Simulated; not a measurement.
# Geometry relaxation, with input and output: GeSi₇ (part 1 of 2)

GeSi₇ (P-43m, 8 atoms in the cell), computed with DFT LDA, scalar-relativistic, plane waves, PAW, PAW set soft_1, no spin polarisation.

The structure derives from a Materials Project entry. Figures and captions count atoms from 1; the log counts them from 0 in places.

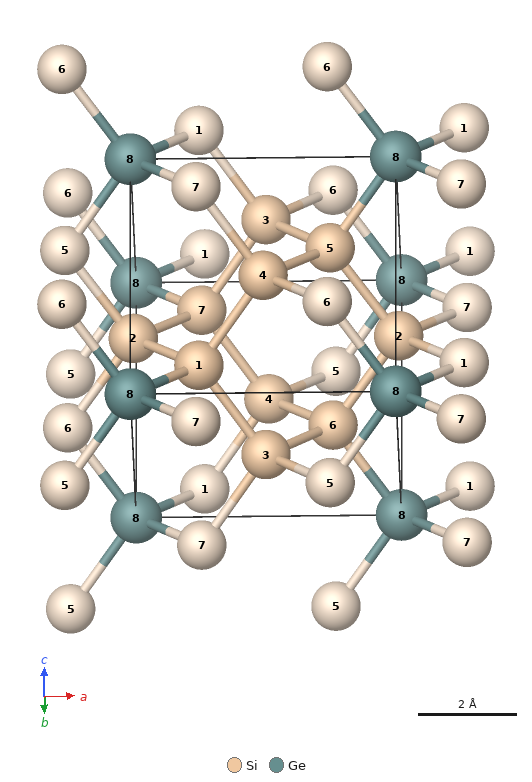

Fig. 1: The structure as given in the input (ball-and-stick view of the cell of the calculation, seen at an oblique angle; neighbours outside the cell are drawn fainter; atoms are numbered from 1 in the order of the input). Near neighbours in the crystal (not all of them lie inside the picture): Si has 1 Ge at 2.39 Å and 3 Si at 2.36 Å; Si has 4 Si at 2.36 Å; Ge has 4 Si at 2.39 Å.

Input:
```yaml
crystal:
  lattice:
    - [5.46539507, 0.0, 0.0]
    - [0.0, 5.46539507, 0.0]
    - [0.0, 0.0, 5.46539507]
  atoms:
    - { symbol: Si, position: [0.25261521, 0.25261521, 0.25261521] }
    - { symbol: Si, position: [0.0, 0.5, 0.5] }
    - { symbol: Si, position: [0.5, 0.5, 0.0] }
    - { symbol: Si, position: [0.5, 0.0, 0.5] }
    - { symbol: Si, position: [0.74738479, 0.25261521, 0.74738479] }
    - { symbol: Si, position: [0.74738479, 0.74738479, 0.25261521] }
    - { symbol: Si, position: [0.25261521, 0.74738479, 0.74738479] }
    - { symbol: Ge, position: [0.0, 0.0, 0.0] }
basis:
  ecutwfc: 420
kpoints:
  mp_grid: { grid: [8, 8, 8] }
hamiltonian:
  xc: lda
  pseudopotentials: { kind: paw, paw: { folder: soft_1 } }
scf:
  occupations: { method: gaussian, width: 0.01 }
output:
  forces: true
  stress: true
  eigenvalues: true
  write_density: true
  write_potential: true
  elf: true
  volumetric_format: npy
relax:
  adjacent_minimum: "off"
  f_tol: 0.005
  max_steps: 80
  cell: { stress_tol: 0.05 }
```

Run as:
```bash
dft run input.yaml --threads 4 --pin off --max-ram 8192MiB --backend cpu --events-out ev --progress --plain --runs-dir out
```

What the program printed:
```
Warning: [file] the record states the generating functional pbe (its physics header spells it `PBE`), which answers neither for hamiltonian.xc's functional nor for the lda family's — results may be inconsistent (PPs are generated against a specific XC)
Warning: [file] the record states the generating functional pbe (its physics header spells it `PBE`), which answers neither for hamiltonian.xc's functional nor for the lda family's — results may be inconsistent (PPs are generated against a specific XC)
Engine: dft, aarch64-unknown-linux-gnu
Pseudopotentials: kind: paw
Pseudopotential: Si, paw, valence charge 4, recommended cutoff 420 eV (normal), [file]
Pseudopotential: Ge, paw, valence charge 14, recommended cutoff 420 eV (normal), [file]
Functional definition: SPW92
  exchange = slater_x
  correlation = pw_c
Crystal: 8 atoms, lattice volume = 163.254 Å³
Basis set: ecut = 420 eV, 3191 PW (Γ)
Bands: 29, of which v1, the nominal top of the filled ones, is band 21 counted from 1 (20 counted from 0)
Symmetry: 24 space group operations
Space group: P-43m (ITA 215), of the structure as read, at distance tolerance 5.5e-5 Å
k-points: 35 of 512 (time reversal used)
Non-local potential: Si, projectors of the file, l = 0: 2, l = 1: 2, l = 2: 1
Non-local potential: Ge, projectors of the file, l = 0: 2, l = 1: 2, l = 2: 3, l = 3: 1
PAW form: soft (Blöchl's): semilocal exchange-correlation on the pseudo side does not see the compensation charge
PAW frozen core: Si, regenerated for the run's functional, and the local potential with it (the file was generated under x = pbe(κ = 0.804, μ = 0.2195149727645171), c = pbe(β = 0.06672455060314922))
PAW frozen core: Ge, regenerated for the run's functional, and the local potential with it (the file was generated under x = pbe(κ = 0.804, μ = 0.2195149727645171), c = pbe(β = 0.06672455060314922))
PAW one-centre angular grid: Si, 110 points (default); XC on 64 Gauss nodes
PAW one-centre angular grid: Ge, 590 points (default); XC on 64 Gauss nodes
Initial density: superposition of atomic densities (chi_scale 0.1, normalization cell, long waves kept (reshape's long-wave potential 0.01 eV rms))
Initial wavefunctions: pseudopotential atomic-orbital guess
Functional: x = slater, c = lda
SCF iter   1: F=—  HF=-8477.193932 eV  |F-HF|=—  |Δ(HF+E_count)|=         —  Δρ=4.46e-2  dr2=3.11e0  ethr=3.10e-3  ⟨swp⟩=8.4  Hψ=5701  notcnv=0
preconditioner: auto → Resta (q_TF=auto, 2.176 Å⁻¹)  ε∞=5.2  [insulator: Δε(μ)=0.673 eV  Ē_g=8.046 eV  σ=0.010 eV  W_gap=1.00  n_scr=26 (ndim 8)  ℏωp=16.4 eV  f_vac=0.000  D(μ)=0.00/eV (n_scr^D=0)  ε∞_Penn≈5.2]
SCF iter   2: F=—  HF=-8476.552389 eV  |F-HF|=—  |Δ(HF+E_count)|=   6.42e-1  Δρ=2.55e-2  dr2=1.06e0  ethr=3.10e-3  ⟨swp⟩=2.1  Hψ=1478  notcnv=0  defer=85
SCF iter   3: F=—  HF=-8476.238846 eV  |F-HF|=—  |Δ(HF+E_count)|=   3.14e-1  Δρ=2.66e-3  dr2=1.11e-2  ethr=2.52e-3  ⟨swp⟩=3.0  Hψ=1717  notcnv=0  defer=99
SCF iter   4: F=—  HF=-8476.228739 eV  |F-HF|=—  |Δ(HF+E_count)|=   1.01e-2  Δρ=1.64e-3  dr2=4.32e-3  ethr=2.63e-5  ⟨swp⟩=2.9  Hψ=1947  notcnv=0  defer=101
SCF iter   5: F=—  HF=-8476.229302 eV  |F-HF|=—  |Δ(HF+E_count)|=   5.62e-4  Δρ=3.98e-4  dr2=3.43e-4  ethr=1.03e-5  ⟨swp⟩=2.3  Hψ=1840  notcnv=0  defer=101
SCF iter   6: F=—  HF=-8476.229407 eV  |F-HF|=—  |Δ(HF+E_count)|=   1.05e-4  Δρ=5.14e-5  dr2=5.02e-6  ethr=8.17e-7  ⟨swp⟩=2.0  Hψ=1646  notcnv=0  defer=101
SCF iter   7: F=—  HF=-8476.229410 eV  |F-HF|=—  |Δ(HF+E_count)|=   3.12e-6  Δρ=4.89e-6  dr2=3.17e-8  ethr=2.38e-10  ⟨swp⟩=16.8  Hψ=8505  notcnv=0
SCF iter   8: F=-8476.229410 eV  HF=-8476.229410 eV  |F-HF|=6.55e-10  |Δ(HF+E_count)|=   4.08e-8  Δρ=6.48e-7  dr2=5.56e-10  ethr=7.54e-11  ⟨swp⟩=6.0  Hψ=5806  notcnv=0
SCF 1 converged in 8 iterations: F = -8476.229410 eV  dr2 = 5.56e-10
  greatest PAW one-centre occupation: 0.998 electrons in one spin orbital (limit 2), on the Ge atom at site 7 (counted from 0), in its partial waves of l = 2
relax step   1: F+E_penalty+E_count = -8476.22940980 eV  Δ(F+E_penalty+E_count) = +0.000e0 eV  max|allowed force component| = 1.710e-2 eV/Å  Δτ_max = 0.0000 Å  P = -2.002 GPa  Ω = 163.254 Å³  (8 SCF iters, dr2 threshold 1.00e-7 eV, accepted)
Crystal: 8 atoms, lattice volume = 160.326 Å³
Basis set: ecut = 420 eV, 3119 PW (Γ)
Initial density: handed on by an earlier stage of this run
Initial wavefunctions: those handed on with the density
iter 1 solved again at ethr=6.24e-6 eV; its pass at ethr=3.10e-3 eV (dr2=2.62e-3 eV) is discarded
SCF iter   1: F=—  HF=-8476.253045 eV  |F-HF|=—  |Δ(HF+E_count)|=         —  Δρ=1.13e-3  dr2=2.92e-3  ethr=6.24e-6  ⟨swp⟩=3.6  Hψ=6048  notcnv=0
preconditioner: auto → Resta (q_TF=auto, 2.182 Å⁻¹)  ε∞=5.4  [insulator: Δε(μ)=0.285 eV  Ē_g=7.949 eV  σ=0.010 eV  W_gap=1.00  n_scr=26 (ndim 8)  ℏωp=16.6 eV  f_vac=0.000  D(μ)=0.00/eV (n_scr^D=0)  ε∞_Penn≈5.4]
SCF iter   2: F=—  HF=-8476.252227 eV  |F-HF|=—  |Δ(HF+E_count)|=   8.17e-4  Δρ=6.45e-4  dr2=1.00e-3  ethr=6.24e-6  ⟨swp⟩=1.0  Hψ=1015  notcnv=0
SCF iter   3: F=—  HF=-8476.251880 eV  |F-HF|=—  |Δ(HF+E_count)|=   3.48e-4  Δρ=9.94e-5  dr2=1.64e-5  ethr=2.39e-6  ⟨swp⟩=2.9  Hψ=1725  notcnv=0
SCF iter   4: F=—  HF=-8476.251880 eV  |F-HF|=—  |Δ(HF+E_count)|=   5.61e-7  Δρ=4.72e-5  dr2=3.33e-6  ethr=3.91e-8  ⟨swp⟩=2.0  Hψ=1750  notcnv=0
SCF iter   5: F=-8476.251877 eV  HF=-8476.251877 eV  |F-HF|=1.03e-7  |Δ(HF+E_count)|=   3.02e-6  Δρ=1.35e-5  dr2=2.10e-7  ethr=1.90e-9  ⟨swp⟩=12.7  Hψ=9345  notcnv=0
SCF 2 converged in 5 iterations: F = -8476.251877 eV  dr2 = 2.10e-7
relax step   2: F+E_penalty+E_count = -8476.25187743 eV  Δ(F+E_penalty+E_count) = -2.247e-2 eV  max|allowed force component| = 7.078e-3 eV/Å  Δτ_max = 0.0027 Å  P = -0.401 GPa  Ω = 160.326 Å³  energy of the carried Pulay correction = +1.781e-4 eV  (5 SCF iters, dr2 threshold 8.00e-7 eV, accepted)
Crystal: 8 atoms, lattice volume = 159.606 Å³
iter 1 solved again at ethr=4.21e-7 eV; its pass at ethr=3.10e-3 eV (dr2=1.77e-4 eV) is discarded
SCF iter   1: F=—  HF=-8476.252878 eV  |F-HF|=—  |Δ(HF+E_count)|=         —  Δρ=2.90e-4  dr2=2.01e-4  ethr=4.21e-7  ⟨swp⟩=3.7  Hψ=6073  notcnv=0
preconditioner: auto → Resta (q_TF=auto, 2.184 Å⁻¹)  ε∞=5.4  [insulator: Δε(μ)=0.261 eV  Ē_g=7.961 eV  σ=0.010 eV  W_gap=1.00  n_scr=26 (ndim 8)  ℏωp=16.6 eV  f_vac=0.000  D(μ)=0.00/eV (n_scr^D=0)  ε∞_Penn≈5.4]
SCF iter   2: F=—  HF=-8476.252822 eV  |F-HF|=—  |Δ(HF+E_count)|=   5.57e-5  Δρ=1.63e-4  dr2=6.55e-5  ethr=4.21e-7  ⟨swp⟩=1.0  Hψ=1015  notcnv=0
SCF iter   3: F=—  HF=-8476.252800 eV  |F-HF|=—  |Δ(HF+E_count)|=   2.25e-5  Δρ=2.28e-5  dr2=1.18e-6  ethr=1.56e-7  ⟨swp⟩=2.8  Hψ=1665  notcnv=0
SCF iter   4: F=-8476.252799 eV  HF=-8476.252800 eV  |F-HF|=2.88e-7  |Δ(HF+E_count)|=   2.06e-7  Δρ=8.52e-6  dr2=1.19e-7  ethr=9.55e-10  ⟨swp⟩=11.3  Hψ=7652  notcnv=0
SCF 3 converged in 4 iterations: F = -8476.252799 eV  dr2 = 1.19e-7
relax step   3: F+E_penalty+E_count = -8476.25279946 eV  Δ(F+E_penalty+E_count) = -9.220e-4 eV  max|allowed force component| = 2.862e-3 eV/Å  Δτ_max = 0.0010 Å  P = +0.018 GPa  Ω = 159.606 Å³  energy of the carried Pulay correction = +2.224e-4 eV  (4 SCF iters, dr2 threshold 4.01e-7 eV, accepted)
Initial wavefunctions: pseudopotential atomic-orbital guess (no wavefunctions were taken with the density)
iter 1 solved again at ethr=3.03e-7 eV; its pass at ethr=3.10e-3 eV (dr2=1.27e-4 eV) is discarded
SCF iter   1: F=—  HF=-8476.252586 eV  |F-HF|=—  |Δ(HF+E_count)|=         —  Δρ=1.09e-5  dr2=1.07e-7  ethr=3.03e-7  ⟨swp⟩=3.5  Hψ=8639  notcnv=0
eigensolver tolerance schedule: the retry pair's looser diagonalisation over-reported the residual by 1190.66 of it (diagonalisation noise at 0.13 of the residual, at the tolerance the schedule requests for it); recorded, not acted on — ethr = c·dr2/N_el stays at c = 1.0e-1
preconditioner: auto → Resta (q_TF=auto, 2.184 Å⁻¹)  ε∞=5.4  [insulator: Δε(μ)=0.258 eV  Ē_g=7.960 eV  σ=0.010 eV  W_gap=1.00  n_scr=26 (ndim 8)  ℏωp=16.6 eV  f_vac=0.000  D(μ)=0.00/eV (n_scr^D=0)  ε∞_Penn≈5.4]
SCF iter   2: F=—  HF=-8476.252588 eV  |F-HF|=—  |Δ(HF+E_count)|=   1.38e-6  Δρ=7.24e-6  dr2=4.33e-8  ethr=2.55e-10  ⟨swp⟩=3.1  Hψ=2016  notcnv=0
SCF iter   3: F=—  HF=-8476.252588 eV  |F-HF|=—  |Δ(HF+E_count)|=   7.74e-9  Δρ=3.83e-6  dr2=1.29e-8  ethr=1.03e-10  ⟨swp⟩=2.0  Hψ=1195  notcnv=0
SCF iter   4: F=—  HF=-8476.252588 eV  |F-HF|=—  |Δ(HF+E_count)|=   5.27e-9  Δρ=1.48e-6  dr2=2.07e-9  ethr=3.07e-11  ⟨swp⟩=1.0  Hψ=1015  notcnv=0
SCF iter   5: F=—  HF=-8476.252588 eV  |F-HF|=—  |Δ(HF+E_count)|=   1.11e-9  Δρ=3.22e-7  dr2=1.00e-10  ethr=4.92e-12  ⟨swp⟩=1.8  Hψ=1438  notcnv=0
SCF iter   6: F=-8476.252588 eV  HF=-8476.252588 eV  |F-HF|=0.00e0  |Δ(HF+E_count)|=  6.00e-11  Δρ=3.74e-8  dr2=1.43e-12  ethr=1.00e-12  ⟨swp⟩=5.9  Hψ=4163  notcnv=0
SCF 4 converged in 6 iterations: F = -8476.252588 eV  dr2 = 1.43e-12
relax step   4: F+E_penalty+E_count = -8476.25258756 eV  Δ(F+E_penalty+E_count) = +2.119e-4 eV  max|allowed force component| = 2.813e-3 eV/Å  Δτ_max = 0.0000 Å  P = +0.018 GPa  Ω = 159.606 Å³  stress off target by 1.78e-2 GPa  SCF on the basis re-selected at this cell (its energy is not comparable with the rows above)  (6 SCF iters)
```

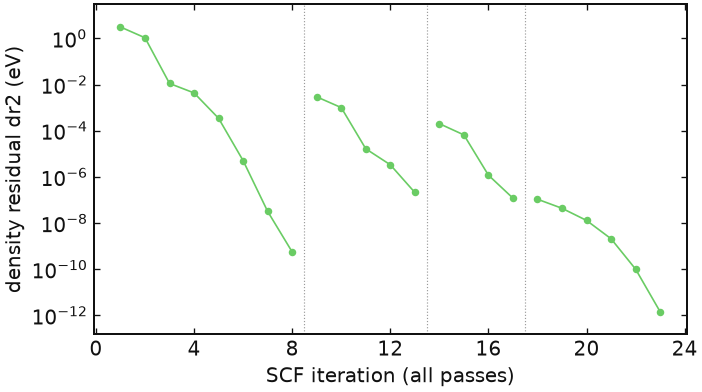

Fig. 2: Convergence of the self-consistent field: density residual dr2 against the SCF iteration. The dotted lines part the SCF passes of the relaxation: geometry steps, rejected trials and re-solves on a re-selected basis. The passes take 8, 5, 4 and 6 iterations.

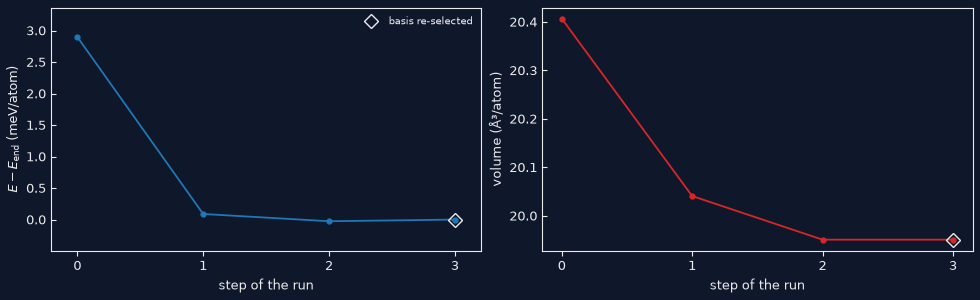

Fig. 3: Progress of the relaxation, step by step (the first geometry is step 0 here and step 1 in the log).

The LDA cell relaxation behind this (8 atoms in its input) took 18 s (wall time) on 4 threads of Arm Neoverse V2, with a peak memory of 0.49 GiB. The host was shared with other jobs. The program was a development build.
